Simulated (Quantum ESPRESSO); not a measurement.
# Phonon branches of BeS

BeS, cubic, space group F4̄3m (No. 216), a = 4.877 Å. Frequencies computed with PBE in Quantum ESPRESSO from force constants that density-functional perturbation theory gave on 4 × 4 × 4 wavevectors (a plane-wave cutoff of 612 eV and 8 × 8 × 8 k-points), at the computed lattice constants. Acoustic and optical branches have colours of their own. The density of states is smoothed a little.

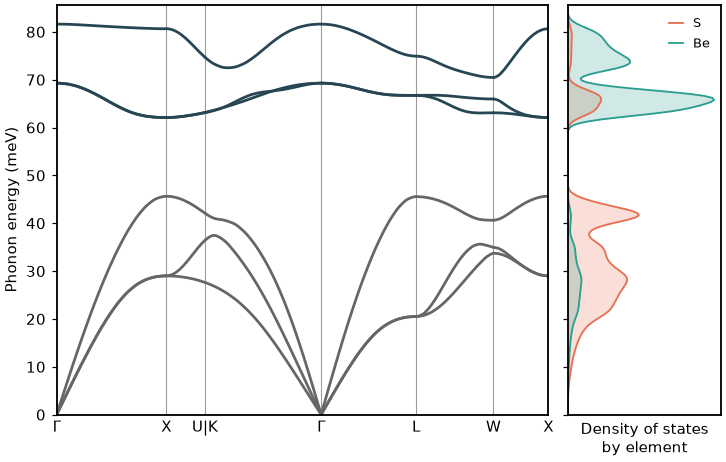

**Which of the acoustic branches coincide along a line from Γ?** Along Γ–X, for example, the two lowest branches coincide: they are the transverse acoustic pair, which reaches 29.0 meV at X.

**What is the highest frequency on the path, in meV and in cm⁻¹?** 81.6 meV, which is 658 cm⁻¹.

**How many atoms does the primitive cell hold, judging by the number of branches?** Two: there are 6 branches, three for each atom.

**What is the widest gap in the spectrum on these lines?** It runs from 45.6 to 62.1 meV, with three branches below it.

S has most of the kinetic energy under the gap (about 85 %), Be over it (about 85 %).

Wall times in the study that this comes from, which may hold more runs than are used here (PBE, BeS, 2 atoms, k-mesh 8×8×8, cutoff 45 Ry), on shared hosts:

| program | run | q-mesh | hardware | wall time |
| --- | --- | --- | --- | --- |
| Quantum ESPRESSO's pw.x | SCF | – | 4 MPI ranks of Arm Neoverse V2 | 2.8 s |
| Quantum ESPRESSO's ph.x | phonons by linear response | 4×4×4 | 4 MPI ranks of Arm Neoverse V2 | 13 min |
| Quantum ESPRESSO's matdyn.x | phonon dispersion | 4×4×4 | 1 thread of Arm Neoverse V2 | 0.48 s |

Each time is that of one step. Some steps read the files of earlier runs, which need not all be listed here.

[This study's Quantum ESPRESSO runs used version 7.5.]
